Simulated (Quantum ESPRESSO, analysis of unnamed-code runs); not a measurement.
**Vibrations at H_i in YPO4 (I4_1/amd) from displaced atoms (Quantum ESPRESSO)**

Aim: the highest vibrational modes at H_i in YPO4 (I4_1/amd), charge +1, from forces under small displacements. Model: a cell of 48 host atoms with 1 H put in.

Main program and level: Quantum ESPRESSO 7.5; Quantum ESPRESSO plane-wave DFT, LDA, GBRV 1.5 LDA potentials; relaxation and finite-displacement force constants of a defect supercell.

### 1. Set-up

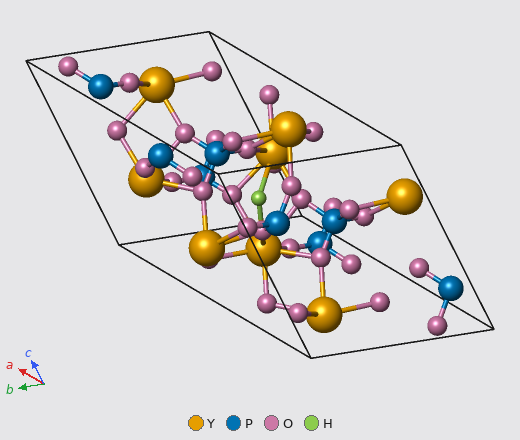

Start, viewed from a free direction; yttrium orange, phosphorus blue, oxygen pink, hydrogen green.

The cell holds 49 atoms: 8 Y, 8 P, 32 O and 1 H. Its edges and angles: a = 9.057 Å, b = 9.057 Å, c = 9.639 Å, α = 57.8°, β = 57.8°, γ = 64.3°. It derives from YPO4. Nearest the centre at fractional (0.839, 0.286, 0.911): H49 at 0.14 Å, O35 at 1.78 Å, O40 at 1.93 Å, O28 at 1.94 Å, O17 at 2.03 Å, Y1 at 2.32 Å, Y8 at 2.38 Å, O31 at 2.73 Å. The cell carries charge +1.

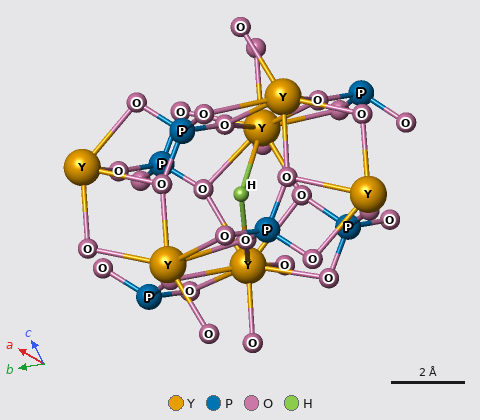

The atoms within 5 Å of the centre.

The host's cell was relaxed beforehand at this level; the supercell's shortest repeat is 9.1 Å, and it is sampled at the zone centre.

### 2. Relaxation

Harmonic modes want a structure without forces; the start is slightly displaced and has no symmetry.

Input file pw.in:

```
&CONTROL
  calculation = 'relax'
  prefix = 'pwscf'
  outdir = './tmp'
  pseudo_dir = './pseudo'
  tprnfor = .true.
  disk_io = 'low'
  nstep = 90
  forc_conv_thr = 0.00047
  etot_conv_thr = 0.0001
/
&SYSTEM
  ibrav = 0
  nat = 49
  ntyp = 4
  ecutwfc = 45
  ecutrho = 360
  nbnd = 168
  occupations = 'smearing'
  smearing = 'fd'
  degauss = 0.00073499
  tot_charge = 1
  nosym = .true.
/
&ELECTRONS
  conv_thr = 5d-08
  electron_maxstep = 100
  mixing_beta = 0.5
/
&IONS
  ion_dynamics = 'bfgs'
/
ATOMIC_SPECIES
Y     88.9058 y_lda_v1.4.uspp.F.UPF
P     30.9738 p_lda_v1.5.uspp.F.UPF
O     15.9990 o_lda_v1.2.uspp.F.UPF
H      1.0080 h_lda_v1.4.uspp.F.UPF
CELL_PARAMETERS angstrom
   0.0000000000    6.8156076195    5.9639785735
   6.8156076195    0.0000000000    5.9639785735
   6.8156076195    6.8156076195    0.0000000000
ATOMIC_POSITIONS angstrom
Y      0.0000922615    0.0224059153   -0.0205603392
Y      3.3944449322    3.4009837480    2.9671145884
Y      6.8165097736    6.8357108482    5.9565954757
Y     10.2141043058   10.2307590600    8.9513211654
Y     10.2249926430    6.8016505988    4.4725451528
Y      6.8260371674    3.3876405916    7.4481089805
Y      3.3792854687    6.7962645534    4.4453579046
Y      6.7979757847   10.1283529432    7.4753180438
P      6.8179588858    3.4049998456    4.4352325345
P     10.2153310358    6.8148801053    7.4566728517
P      6.7926555830   10.2162451301    4.4583061440
P      3.3956712512    6.8315210989    7.4428601968
P      3.4073159842    3.4210696578   -0.0087540065
P      6.8139320903    6.8172645817    2.9829460134
P      3.3894279724    3.4089459132    5.9843609248
P      6.7924004493    6.8284983598    8.9477581707
O      6.7674973400    5.7636095777    2.0775097785
O     10.2054220957    9.0224998899    5.0109799306
O      6.8127758876    5.6238219907    7.9833211139
O      3.4178125232    9.0429599854    4.9921946531
O     11.4284877912    6.8086580059    6.4952332564
O      1.1842213649    3.3991142858    3.5083920039
O      4.6233145506    6.8327859496    6.4734713134
O      8.0057172668   10.2331149806    9.4454272203
O      5.6066307888    3.4063445059    3.5301901682
O      9.0317232050    6.8106994182    6.4877955919
O     12.4254330252   10.2462643703    9.4688931429
O      2.1829984978    6.8420517996    6.4842664469
O     10.2204521659    4.5931220854    5.0021567649
O      6.8089539012    8.0351288190    2.0301366277
O      3.4074416556    4.6198588079    4.9972315436
O      6.8313895149    8.0175559089    7.9930696090
O      9.0020187478    3.4130040105    6.9003044984
O      5.5830484026    6.8110404664    3.9301393593
O      9.0336861062   10.3917681763    6.8632483215
O      5.6042191829    6.8186886787    9.9150120463
O      3.4051577188    1.1989403278    2.4631805743
O      6.8234062341    4.5943279551    5.4334451970
O     10.2239407320    8.0018196330    8.4205197900
O      6.7512608837   11.4983457152    5.4490888602
O      6.8169472168    2.1969091017    5.4328537694
O      3.3778376154    5.5966072247    2.4580862270
O      6.7836791139    9.0340812743    5.4084414696
O     10.2347625068   12.4165035008    8.4283070698
O      8.0196011704    6.7925550954    3.9623755046
O      4.6314586999    3.4068167362    6.9215188161
O      8.0152388978    6.8009803347    9.9240956483
O      4.6016897136   10.2226435731    6.9137281141
H      8.1080417152   11.8314839478    6.8037560937
K_POINTS gamma
```

Started as:

```console
> OMP_NUM_THREADS=1 mpirun -n 4 pw.x -in pw.in > pw.out
```

The log of the run:

```text
[shortened: banners, details of potentials and solvers, and blank lines are left out]
     gamma-point specific algorithms are used
     one sub-group per band group will be used
     scalapack distributed-memory algorithm (size of sub-group:  2*  2 procs)
     bravais-lattice index     =            0
     lattice parameter (alat)  =      17.1144  a.u.
     unit-cell volume          =    3739.1409 (a.u.)^3
     number of atoms/cell      =           49
     number of atomic types    =            4
     number of electrons       =       320.00
     number of Kohn-Sham states=          168
     kinetic-energy cutoff     =      45.0000  Ry
     charge density cutoff     =     360.0000  Ry
     scf convergence threshold =      5.0E-08
     mixing beta               =       0.5000
     number of iterations used =            8  plain     mixing
     energy convergence thresh.=      1.0E-04
     force convergence thresh. =      4.7E-04
     Exchange-correlation=  SLA  PZ   NOGX NOGC
                           (   1   1   0   0   0   0   0)
     nstep                     =           90
     crystal axes: (cart. coord. in units of alat)
               a(1) = (   0.000000   0.752559   0.658525 )
               a(2) = (   0.752559   0.000000   0.658525 )
               a(3) = (   0.752559   0.752559   0.000000 )
     PseudoPot. # 1 for Y  read from file:
     y_lda_v1.4.uspp.F.UPF
     Pseudo is Ultrasoft + core correction, Zval = 11.0
[...]
PseudoPot. # 2 for P  read from file:
     p_lda_v1.5.uspp.F.UPF
     Pseudo is Ultrasoft + core correction, Zval =  5.0
[...]
PseudoPot. # 3 for O  read from file:
     o_lda_v1.2.uspp.F.UPF
     Pseudo is Ultrasoft + core correction, Zval =  6.0
[...]
PseudoPot. # 4 for H  read from file:
     h_lda_v1.4.uspp.F.UPF
     Pseudo is Ultrasoft, Zval =  1.0
     atomic species   valence    mass     pseudopotential
     Y                11.00    88.90580     Y ( 1.00)
     P                 5.00    30.97380     P ( 1.00)
     O                 6.00    15.99900     O ( 1.00)
     H                 1.00     1.00800     H ( 1.00)
     No symmetry found
     site n.     atom                  positions (alat units)
         1        Y      tau(   1) = (   0.0000102   0.0024740  -0.0022702  )
         2        Y      tau(   2) = (   0.3748045   0.3755265   0.3276199  )
         3        Y      tau(   3) = (   0.7526587   0.7547788   0.6577095  )
         4        Y      tau(   4) = (   1.1278110   1.1296499   0.9883782  )
[...]
number of k points=     1  Fermi-Dirac smearing, width (Ry)=  0.0007
                       cart. coord. in units 2pi/alat
        k(    1) = (   0.0000000   0.0000000   0.0000000), wk =   2.0000000
     Dense  grid:   215709 G-vectors     FFT dimensions: ( 108, 108, 120)
     Smooth grid:    76173 G-vectors     FFT dimensions: (  75,  75,  80)
     Check: negative core charge=   -0.000002
     starting charge     320.9686, renormalised to     320.0000
     Self-consistent Calculation
     iteration #  1     ecut=    45.00 Ry     beta= 0.50
     total energy              =   -1903.83364517 Ry
     estimated scf accuracy    <      12.89586508 Ry
     iteration #  2     ecut=    45.00 Ry     beta= 0.50
     total energy              =   -1907.97761028 Ry
     estimated scf accuracy    <       1.92931772 Ry
     iteration #  3     ecut=    45.00 Ry     beta= 0.50
     total energy              =   -1908.15083475 Ry
     estimated scf accuracy    <       0.24937017 Ry
[...]
[... 265 further cycles ...]
[...]
estimated scf accuracy    <       0.00000010 Ry
     iteration #  4     ecut=    45.00 Ry     beta= 0.50
     total energy              =   -1908.49294522 Ry
     estimated scf accuracy    <       0.00000001 Ry
     iteration #  5     ecut=    45.00 Ry     beta= 0.50
     total energy              =   -1908.49294518 Ry
     estimated scf accuracy    <          1.6E-09 Ry
     iteration #  6     ecut=    45.00 Ry     beta= 0.50
     End of self-consistent calculation
          k = 0.0000 0.0000 0.0000 (  9537 PWs)   bands (ev):
   -32.5380 -32.4521 -32.4309 -32.4015 -32.3678 -32.3007 -32.2817 -32.2172
   -14.5361 -14.1501 -14.0642 -13.9838 -13.7402 -13.5069 -13.3801 -13.3513
   -13.2984 -13.2794 -13.1903 -13.1791 -13.0592 -13.0460 -13.0161 -12.9849
   -12.9759 -12.9333 -12.8550 -12.7721 -12.7221 -12.6384 -12.6314 -12.6139
[...]
the Fermi energy is     8.1281 ev
!    total energy              =   -1908.49294518 Ry
     estimated scf accuracy    <          1.5E-10 Ry
     smearing contrib. (-TS)   =       0.00000000 Ry
     internal energy E=F+TS    =   -1908.49294518 Ry
     The total energy is F=E-TS. E is the sum of the following terms:
     one-electron contribution =    -448.44511559 Ry
     hartree contribution      =     409.84049128 Ry
     xc contribution           =    -502.26642228 Ry
     ewald contribution        =   -1367.62189859 Ry
     convergence has been achieved in   6 iterations
     Forces acting on atoms (cartesian axes, Ry/au):
     atom    1 type  1   force =    -0.00004705   -0.00003557    0.00019572
     atom    2 type  1   force =     0.00009071    0.00004416    0.00018494
     atom    3 type  1   force =     0.00012421    0.00020449    0.00009984
     atom    4 type  1   force =     0.00030416   -0.00033043   -0.00003039
[...]
Total force =     0.002239     Total SCF correction =     0.000029
     Energy error            =      9.4E-06 Ry
     Gradient error          =      7.8E-04 Ry/Bohr
     number of scf cycles    =  38
     number of bfgs steps    =  36
     energy             old  =   -1908.4929357554 Ry
     energy             new  =   -1908.4929451796 Ry
     CASE: energy            _new < energy            _old
     new trust radius        =       0.0021314593 bohr
     new conv_thr            =       0.0000000005 Ry
ATOMIC_POSITIONS (angstrom)
Y               -0.0614890279        0.0104200952       -0.0055059421
Y                3.3664796637        3.4233434243        2.9543437715
Y                6.7906498607        6.8054712578        5.9545686441
Y               10.2199769416       10.2348692194        9.0027754271
[...]
Check: negative core charge=   -0.000002
     Self-consistent Calculation
     iteration #  1     ecut=    45.00 Ry     beta= 0.50
     total energy              =   -1908.49295152 Ry
     estimated scf accuracy    <       0.00000531 Ry
     iteration #  2     ecut=    45.00 Ry     beta= 0.50
     total energy              =   -1908.49295179 Ry
     estimated scf accuracy    <       0.00000066 Ry
     iteration #  3     ecut=    45.00 Ry     beta= 0.50
     total energy              =   -1908.49295189 Ry
     estimated scf accuracy    <       0.00000007 Ry
     iteration #  4     ecut=    45.00 Ry     beta= 0.50
     total energy              =   -1908.49295192 Ry
     estimated scf accuracy    <          9.6E-09 Ry
     iteration #  5     ecut=    45.00 Ry     beta= 0.50
     total energy              =   -1908.49295192 Ry
     estimated scf accuracy    <          1.1E-09 Ry
     iteration #  6     ecut=    45.00 Ry     beta= 0.50
     End of self-consistent calculation
          k = 0.0000 0.0000 0.0000 (  9537 PWs)   bands (ev):
   -32.5373 -32.4524 -32.4309 -32.4010 -32.3675 -32.3020 -32.2820 -32.2177
   -14.5361 -14.1501 -14.0641 -13.9838 -13.7405 -13.5071 -13.3798 -13.3514
   -13.2987 -13.2792 -13.1903 -13.1792 -13.0592 -13.0462 -13.0162 -12.9847
   -12.9757 -12.9335 -12.8552 -12.7719 -12.7222 -12.6384 -12.6316 -12.6137
[...]
the Fermi energy is     8.1280 ev
!    total energy              =   -1908.49295192 Ry
     estimated scf accuracy    <          8.7E-11 Ry
     smearing contrib. (-TS)   =       0.00000000 Ry
     internal energy E=F+TS    =   -1908.49295192 Ry
     The total energy is F=E-TS. E is the sum of the following terms:
     one-electron contribution =    -448.43582550 Ry
     hartree contribution      =     409.83564074 Ry
     xc contribution           =    -502.26625913 Ry
     ewald contribution        =   -1367.62650803 Ry
     convergence has been achieved in   6 iterations
     Forces acting on atoms (cartesian axes, Ry/au):
     atom    1 type  1   force =     0.00002156   -0.00014226   -0.00023067
     atom    2 type  1   force =     0.00012773   -0.00008216    0.00019385
     atom    3 type  1   force =     0.00018751    0.00019418    0.00039632
     atom    4 type  1   force =     0.00015861   -0.00029106   -0.00019529
[...]
Total force =     0.002023     Total SCF correction =     0.000021
     Energy error            =      6.7E-06 Ry
     Gradient error          =      4.2E-04 Ry/Bohr
     bfgs converged in  39 scf cycles and  37 bfgs steps
     (criteria: energy <  1.0E-04 Ry, force <  4.7E-04 Ry/Bohr)
     End of BFGS Geometry Optimization
     Final energy             =   -1908.4929519226 Ry
Begin final coordinates
ATOMIC_POSITIONS (angstrom)
Y               -0.0614890279        0.0104200952       -0.0055059421
Y                3.3664796637        3.4233434243        2.9543437715
Y                6.7906498607        6.8054712578        5.9545686441
Y               10.2199769416       10.2348692194        9.0027754271
[...]
End final coordinates
   JOB DONE.
```

Elapsed: 12 min, on 4 MPI ranks of Arm Neoverse V2, shared host; peak memory 1.2 GiB; 50 min of CPU time.

Step by step (22 of 39):

| step | energy less that of the first step (eV) |
| --- | --- |
| 0 | 0.0000 |
| 2 | -1.5264 |
| 4 | -2.3276 |
| 5 | -2.7323 |
| 7 | -2.6724 |
| 9 | -3.5530 |
| 11 | -3.8415 |
| 13 | -3.9461 |
| 14 | -3.9707 |
| 16 | -4.0107 |
| 18 | -4.0320 |
| 20 | -4.0450 |
| 22 | -4.0554 |
| 24 | -4.0638 |
| 25 | -4.0671 |
| 27 | -4.0736 |
| 29 | -4.0776 |
| 31 | -4.0799 |
| 33 | -4.0811 |
| 34 | -4.0815 |
| 36 | -4.0819 |
| 38 | -4.0821 |

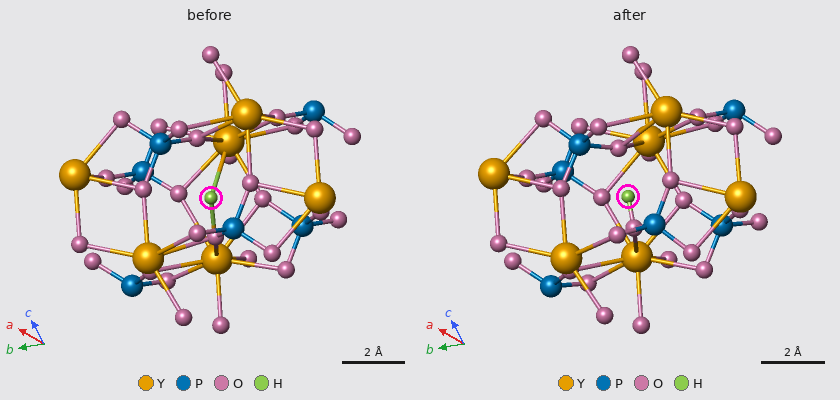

Before and after: the atoms that start within 5 Å of the centre. H49, which moves most, is ringed if it is among them.

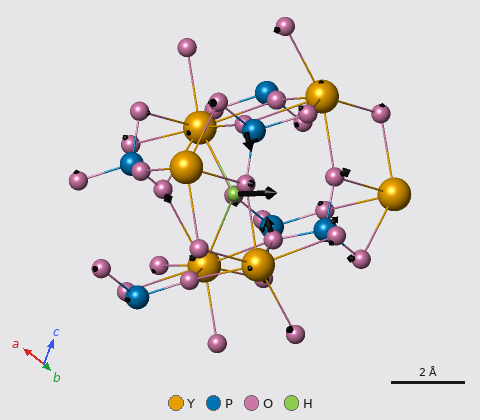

Displacements in the relaxation near the centre, exaggerated; the longest in the cell stands for 0.81 Å.

The atoms that moved most (Å):

| atom | dx | dy | dz | length |
| --- | --- | --- | --- | --- |
| H49 | 0.802 | -0.108 | -0.078 | 0.813 |
| O28 | 0.015 | -0.357 | 0.050 | 0.360 |
| O35 | -0.019 | 0.278 | -0.037 | 0.281 |
| O31 | 0.188 | 0.029 | -0.064 | 0.200 |
| O17 | -0.021 | -0.164 | -0.061 | 0.176 |
| P15 | 0.100 | 0.072 | -0.086 | 0.151 |
| O18 | -0.126 | 0.040 | 0.040 | 0.139 |
| O37 | -0.131 | -0.007 | -0.044 | 0.138 |

First to last step the energy falls by 4.082 eV; the largest move, 0.81 Å, is that of H49.

### 3. Displaced atoms

Forces at +u and −u give one row of force constants by a central difference; the threshold is tighter, since small differences of forces are read.

4 atoms, the light atom and those nearest to it (P15, O28, O35 and H49) are moved by ±0.015 Å along x, y and z, one at a time: 24 runs. The first:

Input file pw.in:

```
&CONTROL
  calculation = 'scf'
  prefix = 'pwscf'
  outdir = './tmp'
  pseudo_dir = './pseudo'
  tprnfor = .true.
  disk_io = 'low'
/
&SYSTEM
  ibrav = 0
  nat = 49
  ntyp = 4
  ecutwfc = 45
  ecutrho = 360
  nbnd = 168
  occupations = 'smearing'
  smearing = 'fd'
  degauss = 0.00073499
  tot_charge = 1
  nosym = .true.
/
&ELECTRONS
  conv_thr = 1d-09
  electron_maxstep = 100
  mixing_beta = 0.5
  startingpot = 'file'
  startingwfc = 'file'
/
ATOMIC_SPECIES
Y     88.9058 y_lda_v1.4.uspp.F.UPF
P     30.9738 p_lda_v1.5.uspp.F.UPF
O     15.9990 o_lda_v1.2.uspp.F.UPF
H      1.0080 h_lda_v1.4.uspp.F.UPF
CELL_PARAMETERS angstrom
   0.0000000000    6.8156076195    5.9639785735
   6.8156076195    0.0000000000    5.9639785735
   6.8156076195    6.8156076195    0.0000000000
ATOMIC_POSITIONS angstrom
Y     -0.0614890279    0.0104200952   -0.0055059421
Y      3.3664796637    3.4233434244    2.9543437715
[... 14 atom lines left out ...]
O      6.7461726218    5.5999508037    2.0168619978
[... 10 atom lines left out ...]
O      2.1978180246    6.4855293706    6.5338703012
[... 6 atom lines left out ...]
O      9.0144510812   10.6700807214    6.8264350329
[... 4 atom lines left out ...]
O      6.7428810150   11.4283580087    5.4517798468
[... 8 atom lines left out ...]
H      8.9100043475   11.7230062442    6.7256423039
K_POINTS gamma
```

The log of the run:

```text
[shortened: banners, details of potentials and solvers, and blank lines are left out]
[banner, memory and clock lines left out]
     gamma-point specific algorithms are used
     one sub-group per band group will be used
     bravais-lattice index     =            0
     lattice parameter (alat)  =      17.1144  a.u.
     unit-cell volume          =    3739.1409 (a.u.)^3
     number of atoms/cell      =           49
     number of atomic types    =            4
     number of electrons       =       320.00
     number of Kohn-Sham states=          168
     kinetic-energy cutoff     =      45.0000  Ry
     charge density cutoff     =     360.0000  Ry
     scf convergence threshold =      1.0E-09
     mixing beta               =       0.5000
     number of iterations used =            8  plain     mixing
     Exchange-correlation=  SLA  PZ   NOGX NOGC
                           (   1   1   0   0   0   0   0)
     crystal axes: (cart. coord. in units of alat)
[...]
Check: negative core charge=   -0.000002
     The initial density is read from file :
     ./tmp/pwscf.save/charge-density
     Self-consistent Calculation
     iteration #  1     ecut=    45.00 Ry     beta= 0.50
     total energy              =   -1908.49165390 Ry
     estimated scf accuracy    <       0.00304497 Ry
     iteration #  2     ecut=    45.00 Ry     beta= 0.50
[...]
total energy              =   -1908.49254448 Ry
     estimated scf accuracy    <          3.8E-09 Ry
     iteration #  9     ecut=    45.00 Ry     beta= 0.50
[...]
k = 0.0000 0.0000 0.0000 (  9537 PWs)   bands (ev):
   -32.5415 -32.4509 -32.4227 -32.4021 -32.3652 -32.3133 -32.2819 -32.2183
[...]
the Fermi energy is     8.1239 ev
!    total energy              =   -1908.49254448 Ry
     estimated scf accuracy    <          8.4E-11 Ry
[...]
convergence has been achieved in   9 iterations
     Forces acting on atoms (cartesian axes, Ry/au):
     atom    1 type  1   force =     0.00037805   -0.00078966   -0.00018612
[...]
Total force =     0.036067     Total SCF correction =     0.000025
```

Wall time 23 s (4 MPI ranks); peak memory 1.3 GiB.

Force on H49 when it is itself moved (eV/Å):

| move | Fx | Fy | Fz |
| --- | --- | --- | --- |
| −x | 0.0863 | -0.0528 | -0.0027 |
| +x | -0.0909 | 0.0320 | 0.0242 |
| −y | -0.0485 | 0.3118 | -0.0062 |
| +y | 0.0367 | -0.2804 | 0.0215 |
| −z | -0.0161 | -0.0243 | 0.0740 |
| +z | 0.0108 | 0.0030 | -0.0517 |

The 24 runs took 8.6 min together.

### 4. The modes

The force constants among the moved atoms are symmetrised, corrected on the diagonal by the sum over all atoms, weighted by the masses and diagonalised.

Frequencies (cm⁻¹): 323, 352, 366, 414, 464, 749, 798, 810, 842, 1006, 1309, 2425.

The highest, neighbours within 1.3 cm⁻¹ together:

| mode (cm⁻¹) | modes | mostly on | share |
| --- | --- | --- | --- |
| 2425 | 1 | H49 | 0.93 |
| 1309 | 1 | H49 | 0.92 |
| 1006 | 1 | H49 | 0.90 |
| 842 | 1 | P15 | 0.73 |
| 810 | 1 | P15 | 0.70 |
| 798 | 1 | O28 | 0.86 |
| 749 | 1 | P15 | 0.85 |
| 464 | 1 | P15 and 2 O | 0.98 |

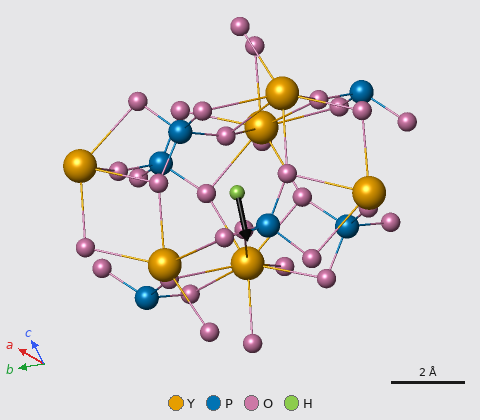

Displacements in the mode at 2425 cm⁻¹; arrows are exaggerated.

With one mass changed (modes that lie mostly on that atom and can be followed):

| atom | new mass (u) | mode (cm⁻¹) | with the new mass (cm⁻¹) | old over new |
| --- | --- | --- | --- | --- |
| H49 | 2.014 | 2425 | 1775 | 1.366 |
| H49 | 2.014 | 1308 | 973 | 1.345 |

### 5. Results

| Quantity | Value |
| --- | --- |
| atoms displaced | 4 |
| highest modes | 2425, 1309, 1006, 842 cm⁻¹ |
| highest mode lies on | H49, share 0.93 |

**Reading.** The highest mode lies at 2425 cm⁻¹, with a share of 0.93 on H49. In the relaxed cell the nearest neighbours of H49 are O35 at 1.06 Å, O28 at 1.59 Å and P15 at 2.16 Å. A mass of 2.01 u on H49 moves the 2425 cm⁻¹ mode to 1775 cm⁻¹, a ratio of 1.366 against 1.414 for the atom alone on a fixed wall. The host's spectrum isn't part of this session; modes inside it are discrete here only because the other atoms are held. The runs told in this session's steps took 21 min of wall time together, on 4 MPI ranks. Limits: harmonic modes at zero temperature, one cell at the zone centre, and LDA's own bond lengths, which move frequencies by a few per cent; hydrogen in a bridge or a short hydrogen bond is strongly anharmonic, and modes on the outer displaced atoms depend on the cut.

[Logs are printed without paths, hosts, clocks, repeated set-up lines and the standing remarks that a program may print on its own settings, such as how far it seeks lower states.]

[Hosts, paths, dates, database ids (printed as entryN), source tags and the programs' standing remarks are cut or masked in the printed files.]
